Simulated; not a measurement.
# Bilayer Bi2TeSe2: surface electronic structure, part 2 of 4

How far below the vacuum do the levels of bilayer Bi2TeSe2 lie, and where along the normal do they sit?

DFT, PBEsol, plane-wave PAW, default files, scalar-relativistic (the session's first sound run).

So far, ionisation potential, upper face (eV): step 3 (relaxing the atoms) 5.53.

## (4) Bands by layer

This is the main run. States are solved along the surface zone's path and weighed by where they lie along the normal, since photoemission sees the top layers.

Contents of input.yaml:

```yaml
crystal:
  lattice:
    - [4.183, 0.0, 0.0]
    - [-2.0915, 3.622584264, 0.0]
    - [0.0, 0.0, 31.8062215999]
  atoms:
    - { symbol: Se, position: [0.0, 0.0, 0.7601150528] }
    - { symbol: Bi, position: [0.6666666667, 0.3333333333, 0.7127350412] }
    - { symbol: Te, position: [0.3333333333, 0.6666666667, 0.6470839653] }
    - { symbol: Bi, position: [0.0, 0.0, 0.5821178663] }
    - { symbol: Se, position: [0.6666666667, 0.3333333333, 0.5341114105] }
    - { symbol: Se, position: [0.3333333333, 0.6666666667, 0.4658885895] }
    - { symbol: Bi, position: [0.0, 0.0, 0.4178821337] }
    - { symbol: Te, position: [0.6666666667, 0.3333333333, 0.3529160347] }
    - { symbol: Bi, position: [0.3333333333, 0.6666666667, 0.2872649588] }
    - { symbol: Se, position: [0.0, 0.0, 0.2398849472] }
kpoints:
  mp_grid: { grid: [6, 6, 1] }
scf:
  occupations: { method: fermi_dirac, width: 0.02 }
  n_extra_bands: 17
hamiltonian:
  xc: pbesol
  pseudopotentials: { kind: paw }
output:
  forces: true
  write_potential: true
  volumetric_format: []
  dos:
    projected: true
    de: 0.05
    e_range: [-30, 12]
    method: { smearing: { sigma: 0.12, scheme: gaussian } }
  eigenstates:
    kpoints:
      - [0.33333333, 0.33333333, 0.0]
      - [0.31666667, 0.31666667, 0.0]
      - [0.3, 0.3, 0.0]
      - [0.28333333, 0.28333333, 0.0]
      - [0.26666667, 0.26666667, 0.0]
      - [0.25, 0.25, 0.0]
      # [... 40 more points ...]
      - [0.36666667, 0.26666667, 0.0]
      - [0.35, 0.3, 0.0]
    e_range: [-8.0, 6.0]
    unfold:
      supercell_matrix: [[1, 0, 0], [0, 1, 0], [0, 0, 1]]
      layers:
        axis: 3
        edges: [0.114123, 0.32009, 0.419793, 0.580207, 0.679909, 0.885876]
```

Started as:

```console
> dft run input.yaml --threads 4 --pin off --max-ram 14336MiB --backend cpu --events-out ev --progress --plain --runs-dir out
```

Numbers of over 12 decimals in the logs are rounded to 6 here.

Output:

```text
[...]
Crystal: 10 atoms, lattice volume = 481.968 Å³
Basis set: ecut = 420 eV, 9245 PW (Γ), exchange–correlation on 60×60×432 points (8 copies of the dense FFT grid, shifted against one another)
Bands: 95, of which v1, the nominal top of the filled ones, is band 78 counted from 1 (77 counted from 0)
Symmetry: 12 space group operations
[...]
k-points: 7 of 36
[...]
SCF iter   1: F=—  HF=-84470.673543 eV  |F-HF|=—  |Δ(HF+E_count)|=         —  Δρ=2.24e-3  dr2=7.34e-2  ethr=1.77e-3  ⟨swp⟩=8.0  Hψ=2895  notcnv=0  defer=15
[...]
SCF iter   9: F=-84470.658100 eV  HF=-84470.658100 eV  |F-HF|=3.45e-8  |Δ(HF+E_count)|=   3.36e-7  Δρ=2.60e-6  dr2=4.13e-8  ethr=6.41e-11  ⟨swp⟩=18.1  Hψ=6349  notcnv=0
SCF 1 converged in 9 iterations: F = -84470.658100 eV  dr2 = 4.13e-8
[...]
SCF converged after 9 iterations
Free energy (F): -84470.658100 eV
[...]
Internal energy: -84470.658100 eV  (E = F + TS)
E sigma→0 (E₀):  -84470.658100 eV
Fermi energy:    3.799371 eV
[...]
--- Forces (eV/Å), atoms counted from 1 ---
  atom   1  Se    -0.00000000    -0.00000000     0.07949933
  atom   2  Bi    -0.00000000     0.00000000     0.09021799
  atom   3  Te     0.00000000    -0.00000000     0.03301978
  atom   4  Bi    -0.00000000    -0.00000000     0.02077030
  atom   5  Se     0.00000000     0.00000000    -0.00289845
  atom   6  Se     0.00000000    -0.00000000     0.00289845
  atom   7  Bi    -0.00000000     0.00000000    -0.02077030
  atom   8  Te    -0.00000000     0.00000000    -0.03301978
  atom   9  Bi     0.00000000    -0.00000000    -0.09021799
  atom  10  Se     0.00000000     0.00000000    -0.07949933
  max |Σ_I F_I| component: 3.72e-17 eV/Å
--- Band table (eV; the first three rows and the last of 7) ---
  k-point 0: bands = [... 74 lower, 2.7592, 2.8507, 2.8507, 3.4575, 4.1413, 4.3952, 4.8037, 4.8037, ... 13 higher]
  k-point 1: bands = [... 74 lower, 2.7758, 2.8472, 3.0923, 3.2143, 4.4236, 4.7348, 5.1372, 5.2692, ... 13 higher]
  k-point 2: bands = [... 74 lower, 2.4024, 2.6274, 2.6986, 3.0658, 4.5689, 5.0211, 5.3835, 5.4490, ... 13 higher]
  k-point 6: bands = [... 74 lower, 2.2437, 2.7481, 2.7481, 3.0262, 5.3123, 5.3123, 5.5843, 6.0679, ... 13 higher]
```

Run time: 37 s. Hardware: 4 threads of Arm Neoverse V2, shared host; peak memory 1.9 GiB.

Numbers from this step:

```yaml
free_energy: -84470.6581 eV
fermi_energy: 3.799 eV
zero_of_energy: valence-band maximum
share_of_occupied_states_in_no_projected_shell: 0.004 of the occupied states in the window
ionisation_potential_upper_face: 5.502 eV
ionisation_potential_lower_face: 5.502 eV
gap_on_the_path: 0.6558 eV
```

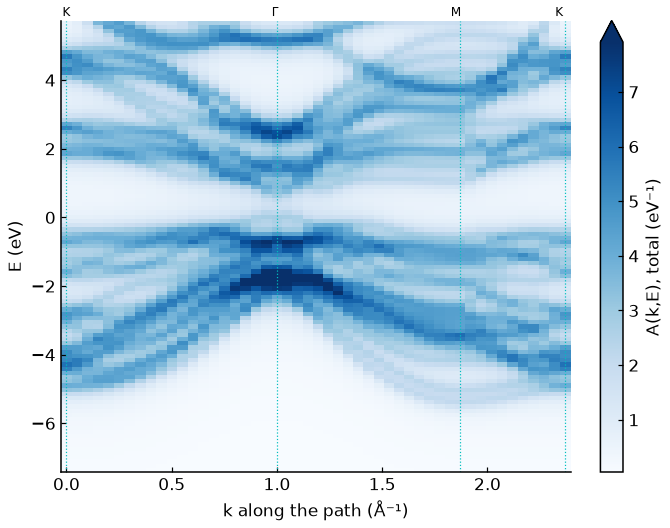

A(k,E), total over k along the path and E. Zero: valence-band maximum.

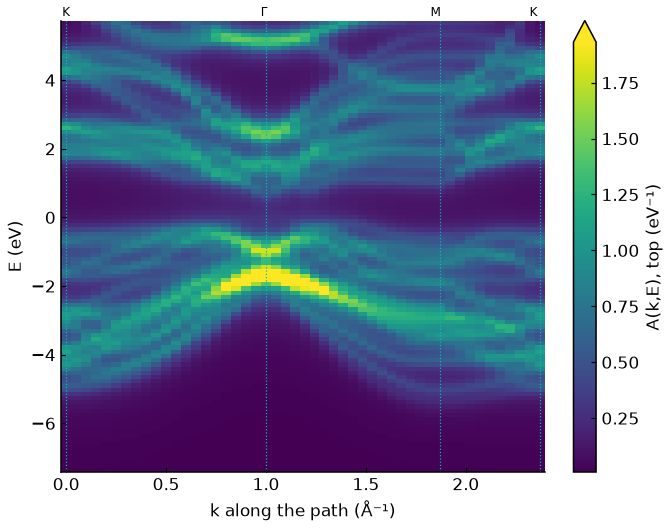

A(k,E), top over k along the path and E. Zero: valence-band maximum.

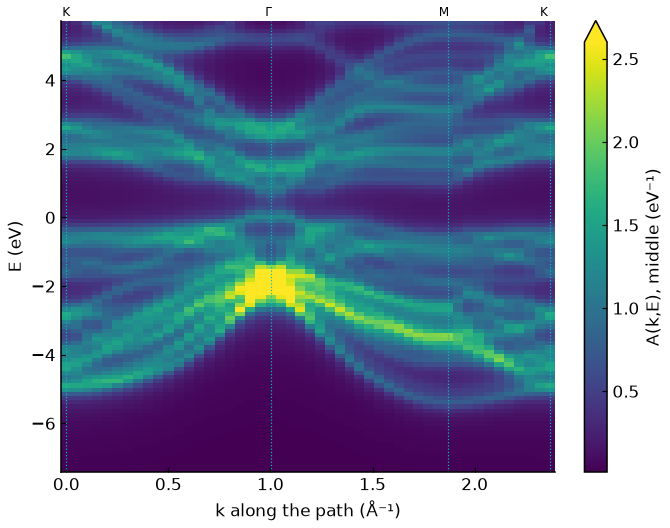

A(k,E), middle over k along the path and E. Zero: valence-band maximum.

Peaks of A(k,E) at the labelled points: for each region the eleven nearest the zero at most, each over 6 % of that point's highest, and the highest may be left out; weight and spread sum the levels within three half widths or 0.3 eV, so near peaks share levels. Peaks of the spectral function, the first 40 of 88 rows:

| point | weight on | E (eV) | A (1/eV) | weight near the peak | rms spread of levels (eV) |
| --- | --- | --- | --- | --- | --- |
| K | total | -4.92 | 4.004 | 3 | 0.235 |
| K | total | -4.32 | 5.982 | 6 | 0.231 |
| K | total | -3.9 | 5.134 | 6 | 0.231 |
| K | total | -2.86 | 4.942 | 4 | 0.17 |
| K | total | -1.6 | 3.967 | 3 | 0.19 |
| K | total | -1.24 | 2.953 | 5 | 0.406 |
| K | total | -0.7 | 4.253 | 4 | 0.282 |
| K | total | 1.88 | 4.224 | 3 | 0.128 |
| K | total | 2.62 | 5.353 | 4 | 0.213 |
| K | total | 4.28 | 5.623 | 6 | 0.226 |
| K | total | 4.7 | 5.64 | 6 | 0.226 |
| K | top | -4.92 | 0.578 | 0.349 | 0.202 |
| K | top | -4.28 | 1.015 | 1.112 | 0.225 |
| K | top | -3.88 | 1.115 | 1.112 | 0.225 |
| K | top | -2.86 | 1.073 | 0.983 | 0.191 |
| K | top | -1.62 | 0.779 | 0.563 | 0.183 |
| K | top | -1.24 | 0.527 | 0.932 | 0.411 |
| K | top | -0.7 | 0.756 | 0.665 | 0.271 |
| K | top | 1.88 | 0.898 | 0.648 | 0.131 |
| K | top | 2.62 | 1.28 | 0.963 | 0.211 |
| K | top | 4.26 | 1.16 | 1.113 | 0.225 |
| K | top | 4.68 | 0.927 | 1.113 | 0.225 |
| K | middle | -4.92 | 1.6 | 1.255 | 0.231 |
| K | middle | -4.36 | 1.573 | 2.364 | 0.422 |
| K | middle | -3.88 | 1.277 | 1.497 | 0.245 |
| K | middle | -2.86 | 1.626 | 1.222 | 0.149 |
| K | middle | -1.6 | 0.897 | 0.689 | 0.196 |
| K | middle | -1.22 | 0.771 | 1.262 | 0.401 |
| K | middle | -0.7 | 1.238 | 1.183 | 0.28 |
| K | middle | 1.88 | 1.226 | 0.89 | 0.131 |
| K | middle | 2.62 | 1.555 | 1.19 | 0.218 |
| K | middle | 4.3 | 1.405 | 1.713 | 0.217 |
| K | middle | 4.7 | 1.844 | 1.713 | 0.217 |
| Γ | total | -1.68 | 12.06 | 10 | 0.193 |
| Γ | total | -0.68 | 7.657 | 6 | 0.173 |
| Γ | total | -0.02 | 2.872 | 3 | 0.286 |
| Γ | total | 0.94 | 3.52 | 4 | 0.282 |
| Γ | total | 1.38 | 5.148 | 5 | 0.261 |
| Γ | total | 1.62 | 5.122 | 4 | 0.151 |
| Γ | total | 2.4 | 7.346 | 6 | 0.161 |

The DOS has structure finer than the step of the table below, so its rows give means over 2.5 eV, whole bins alone (the curve runs from -24.8 to 5.37 eV). Peaks (eV: height): total -22.93: 154; Se 4p -3.23: 5.03, -2.63: 5.93, -1.13: 5.42, -0.63: 5.45; Bi 6p 1.97: 6.92, 2.37: 4.89, 3.87: 4.50, 4.27: 3.97; Te 5p -3.93: 2.16, -1.73: 2.20, -1.13: 3.81, -0.73: 5.01; Bi 6s -12.93: 1.47, -11.13: 2.46, -10.63: 4.65, -9.93: 3.90.

Table of DOS by E, zero at the valence-band maximum; means over each step; 7 of 8 lines; values in states/eV/cell:

| E (eV) | total | Se 4p | Bi 6p | Te 5p | Bi 6s | Se 4s | Te 5s |
| --- | --- | --- | --- | --- | --- | --- | --- |
| -22.5 | 16.0 | 0.0104 | 0.00105 | 0.00512 | 7.2e-5 | 0.00673 | 0.00193 |
| -20.0 | 0 | 0 | 0 | 0 | 0 | 0 | 0 |
| -17.5 | 0 | 0 | 0 | 0 | 0 | 0 | 0 |
| -15.0 | 0.227 | 0.00429 | 0.0128 | 0.00274 | 0.0720 | 0.122 | 0.0127 |
| -12.5 | 3.80 | 0.0827 | 0.360 | 0.0418 | 0.721 | 2.16 | 0.420 |
| -10.0 | 3.66 | 0.177 | 0.157 | 0.111 | 1.84 | 0.523 | 0.846 |
| -7.5 | 0.312 | 0.0166 | 0.00777 | 0.00147 | 0.143 | 0.0526 | 0.0905 |
| -5.0 | 3.00 | 1.07 | 1.16 | 0.680 | 0.0212 | 0.0329 | 0.0240 |
| -2.5 | 7.49 | 3.72 | 2.10 | 1.30 | 0.108 | 0.114 | 0.0702 |
| 0.0 | 4.37 | 2.04 | 0.528 | 1.40 | 0.237 | 0.0497 | 0.0333 |
| 2.5 | 6.48 | 1.73 | 3.51 | 0.537 | 0.0420 | 0.102 | 0.0882 |

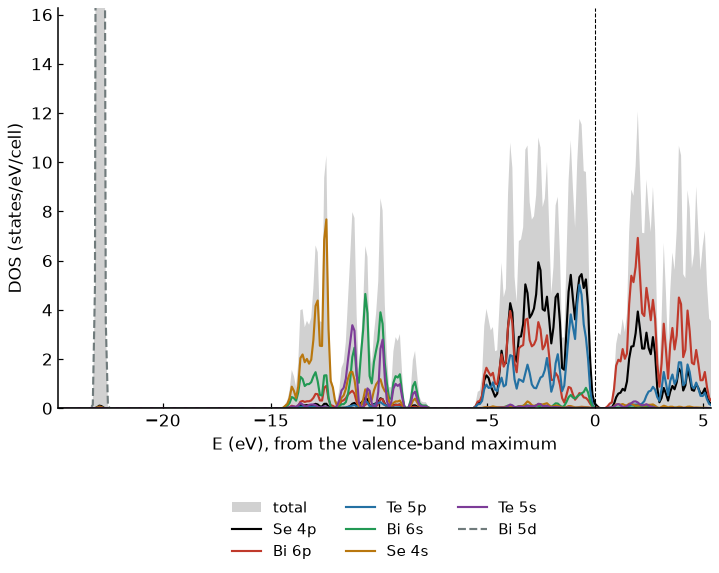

DOS against E. The peaks of deep states run off the scale.

Sums over each group's atoms; a table of it gives point samples, which can step over narrow peaks. DOS of the group against E, zero at the valence-band maximum; 7 of 16 lines; values in states/eV:

| E (eV) | middle: Se 4p | other layers: Bi 6p | other layers: Bi 6s | layer 1: Se 4p | other layers: Se 4p | layer 3: Te 5p | other layers: Te 5p |
| --- | --- | --- | --- | --- | --- | --- | --- |
| -15 | 0 | 0 | 0 | 0 | 0 | 0 | 0 |
| -10 | 0.175 | 0.181 | 2.43 | 0.0709 | 0.0709 | 0.110 | 0.110 |
| -5 | 0.998 | 1.24 | 0.00951 | 0.122 | 0.122 | 0.432 | 0.432 |
| 0 | 0.195 | 0.0393 | 0.0299 | 0.0238 | 0.0238 | 0.0263 | 0.0263 |
| 5 | 0.515 | 1.08 | 0.00232 | 0.0995 | 0.0995 | 0.286 | 0.286 |

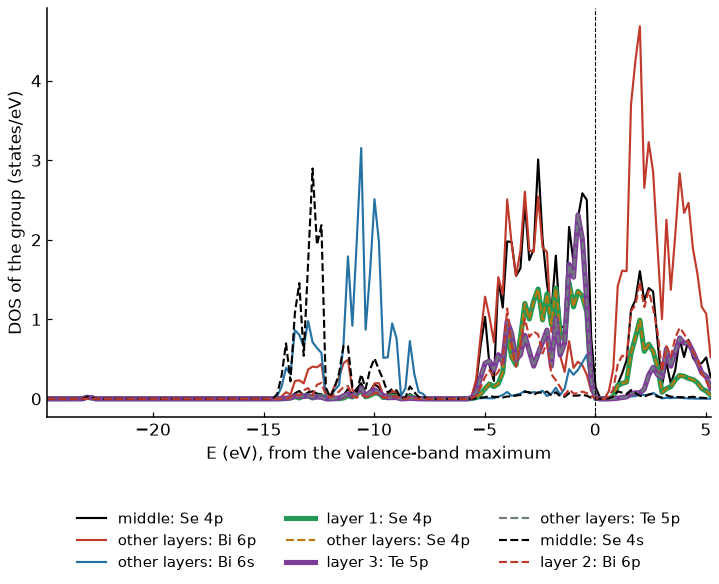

DOS of the group against E.

Simulated valence spectra by photon energy, shown to 13 eV, since a deeper line would dwarf them at some energies; the 100 % can be that line's tail at the edge; this run's widths, added to any smearing of the DOS itself: Gaussian 0.1 eV, Lorentzian 0.2 eV. Intensity against binding energy, zero at the valence-band maximum; values in % of the maximum within 13 eV:

| binding energy (eV) | 21.2 eV | 40.8 eV | 400 eV | 1486.7 eV | 5414.7 eV |
| --- | --- | --- | --- | --- | --- |
| 0 | 13.3 | 11.0 | 12.4 | 13.0 | 8.73 |
| 2 | 74.9 | 75.0 | 63.7 | 61.2 | 41.3 |
| 4 | 74.4 | 74.6 | 56.3 | 63.3 | 50.4 |
| 6 | 1.87 | 2.18 | 1.78 | 2.23 | 1.90 |
| 8 | 1.42 | 2.56 | 5.28 | 6.46 | 7.43 |
| 10 | 12.1 | 18.7 | 48.5 | 58.9 | 71.0 |
| 12 | - | 11.4 | 20.9 | 21.5 | 22.0 |

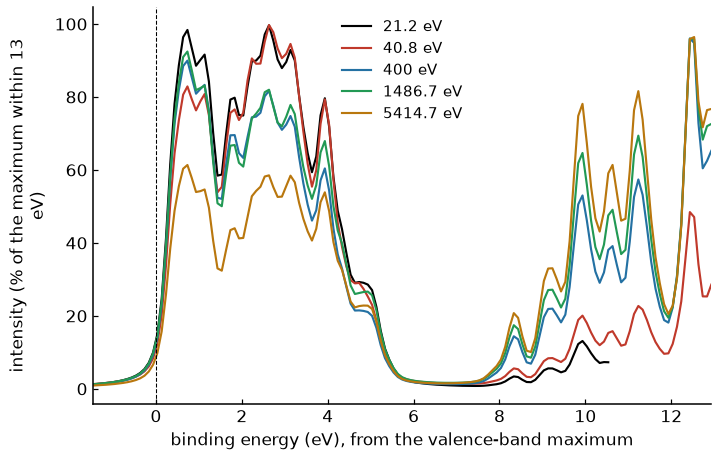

Intensity against binding energy.

Maxima picked by a test of local sharpness, so broad peaks and shoulders can be missing; peaks within 0.45 eV of a curve's cut are left out. Valence peaks, by row, the first 40 of 65 rows:

| photon energy (eV) | binding energy (eV) | height (% of the maximum within 13 eV) | main shell | its share (%) |
| --- | --- | --- | --- | --- |
| 21.2 | 9.908 | 13.25 | Bi 6s | 45.1 |
| 21.2 | 9.158 | 5.634 | Bi 6s | 43.65 |
| 21.2 | 3.908 | 80.09 | Se 4p | 52.32 |
| 21.2 | 3.158 | 93.28 | Se 4p | 60.76 |
| 21.2 | 2.608 | 100 | Se 4p | 67.02 |
| 21.2 | 2.258 | 90.48 | Se 4p | 65.1 |
| 21.2 | 1.808 | 80.73 | Se 4p | 71.85 |
| 21.2 | 1.108 | 92.18 | Se 4p | 68.83 |
| 21.2 | 0.7081 | 98.87 | Se 4p | 65.89 |
| 40.8 | 22.91 | 7497 | Bi 5d | 99.98 |
| 40.8 | 13.56 | 17.52 | Se 4s | 63.56 |
| 40.8 | 13.01 | 29.66 | Se 4s | 66.75 |
| 40.8 | 12.46 | 50.35 | Se 4s | 74.27 |
| 40.8 | 11.26 | 22.8 | Se 4s | 35.88 |
| 40.8 | 10.61 | 16.07 | Se 4s | 28.91 |
| 40.8 | 9.908 | 20.25 | Se 4s | 33 |
| 40.8 | 3.958 | 79.33 | Bi 6p | 45.45 |
| 40.8 | 3.158 | 94.74 | Se 4p | 52.5 |
| 40.8 | 2.658 | 100 | Se 4p | 59.32 |
| 40.8 | 2.258 | 90.92 | Se 4p | 60.53 |
| 40.8 | 1.808 | 77.2 | Se 4p | 71.66 |
| 40.8 | 1.108 | 81.12 | Se 4p | 72.8 |
| 40.8 | 0.7081 | 83.16 | Se 4p | 70.52 |
| 400 | 22.91 | 1353 | Bi 5d | 99.87 |
| 400 | 13.51 | 40.05 | Se 4s | 76.58 |
| 400 | 12.91 | 65.33 | Se 4s | 83.24 |
| 400 | 12.46 | 100 | Se 4s | 89.54 |
| 400 | 11.21 | 57.47 | Te 5s | 42.13 |
| 400 | 10.61 | 39.87 | Bi 6s | 43.8 |
| 400 | 9.908 | 53.85 | Se 4s | 30.67 |
| 400 | 3.908 | 60.8 | Se 4p | 64.79 |
| 400 | 3.158 | 74.97 | Se 4p | 70.74 |
| 400 | 2.608 | 82.14 | Se 4p | 76.32 |
| 400 | 2.258 | 75.02 | Se 4p | 73.16 |
| 400 | 1.758 | 70.58 | Se 4p | 76.4 |
| 400 | 1.108 | 83.88 | Se 4p | 70.5 |
| 400 | 0.7081 | 90.46 | Se 4p | 67.28 |
| 1487 | 22.91 | 4749 | Bi 5d | 99.96 |
| 1487 | 12.91 | 73.56 | Se 4s | 77.6 |
| 1487 | 12.46 | 100 | Se 4s | 84.38 |

The planar mean, electrostatic potential oscillates, so the rows of the table below give means over windows of 2.5 Å about each position, cut where the curve ends. Its maxima inside the range that stand out by 2 % of the span (Å: eV): 10.2: -0.820, 11.2: 1.66, 12.2: -0.978, 15.9: 2.68, 19.6: -0.978, 20.6: 1.66, 21.6: -0.820. Its minima: 9.1: -12.1, 10.6: -1.72, 11.9: -1.78, 13.3: -12.1, 18.6: -12.1, 19.9: -1.78, 21.2: -1.72, 22.7: -12.1.

From the valence-band maximum. The planar mean, electrostatic potential by z; means over each step:

| z (Å) | planar mean, electrostatic potential (eV) |
| --- | --- |
| 0.0 | 5.50 |
| 2.5 | 5.50 |
| 5.0 | 5.42 |
| 7.5 | -1.17 |
| 10.0 | -4.61 |
| 12.5 | -4.92 |
| 15.0 | -1.39 |
| 17.5 | -4.97 |
| 20.0 | -1.89 |
| 22.5 | -6.16 |
| 25.0 | 1.85 |
| 27.5 | 5.49 |
| 30.0 | 5.50 |

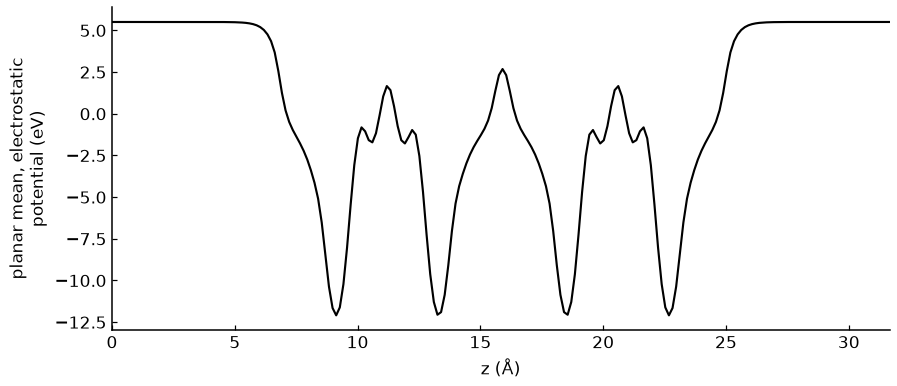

Planar mean, electrostatic potential, plotted against z.

The intensity has structure finer than the step of the table below, so its rows give means over 2.5 eV, whole bins alone (the curve runs from -24.8 to 1.47 eV). Peaks (eV: height): Se K-beta valence -2.33: 100.0; Se K-beta valence, E along x -2.43: 97.9; Se K-beta valence, E along y -2.43: 97.9; Se K-beta valence, E along z -1.83: 106; Se L3-N1 -12.73: 99.8.

Shapes are the site's partial DOS without matrix elements, which overweights lines from ligand s bands. The intensity by emission energy less the core level's binding energy, zero at the valence-band maximum; means over each step; values in % of the unpolarised maximum:

| emission energy less the core level's binding energy (eV) | Se K-beta valence | Se K-beta valence, E along x | Se K-beta valence, E along y | Se K-beta valence, E along z | Se L3-N1 |
| --- | --- | --- | --- | --- | --- |
| -22.5 | 0.849 | 0.854 | 0.854 | 0.841 | 0.745 |
| -20.0 | 0.929 | 0.926 | 0.926 | 0.935 | 0.964 |
| -17.5 | 1.32 | 1.31 | 1.31 | 1.34 | 2.30 |
| -15.0 | 2.47 | 2.40 | 2.40 | 2.63 | 16.6 |
| -12.5 | 5.12 | 5.22 | 5.22 | 4.91 | 73.0 |
| -10.0 | 8.07 | 8.68 | 8.68 | 6.83 | 25.7 |
| -7.5 | 12.2 | 12.4 | 12.4 | 11.9 | 5.45 |
| -5.0 | 45.1 | 46.2 | 46.2 | 42.8 | 2.87 |
| -2.5 | 94.6 | 92.8 | 92.8 | 98.4 | 4.73 |
| 0.0 | 57.9 | 54.8 | 54.8 | 64.3 | 1.58 |

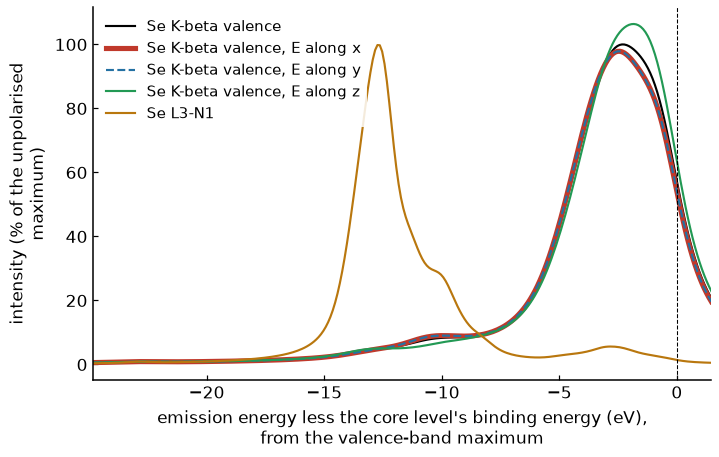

Intensity, plotted against emission energy less the core level's binding energy.

Shapes are the site's partial DOS without matrix elements, which overweights lines from ligand s bands. Emission peaks, by row:

| line | energy (eV) | height (%) |
| --- | --- | --- |
| Se K-beta valence | -2.308 | 100 |
| Se K-beta valence, E along x | -2.458 | 97.87 |
| Se K-beta valence, E along y | -2.458 | 97.87 |
| Se K-beta valence, E along z | -1.858 | 106.4 |
| Se L3-N1 | -12.71 | 100 |

[end of part 2 of 4]

[Logs are printed without paths, hosts, clocks, repeated set-up lines and the standing remarks that a program may print on its own settings, such as how far it seeks lower states.]

[Hosts, paths, dates, database ids (printed as entryN), source tags and the programs' standing remarks are cut or masked in the printed files.]

[Maps of the electrostatic potential energy from the program leave out the sawtooth potential of an applied field or a dipole correction, so their vacuum need not be flat; work functions include it.]
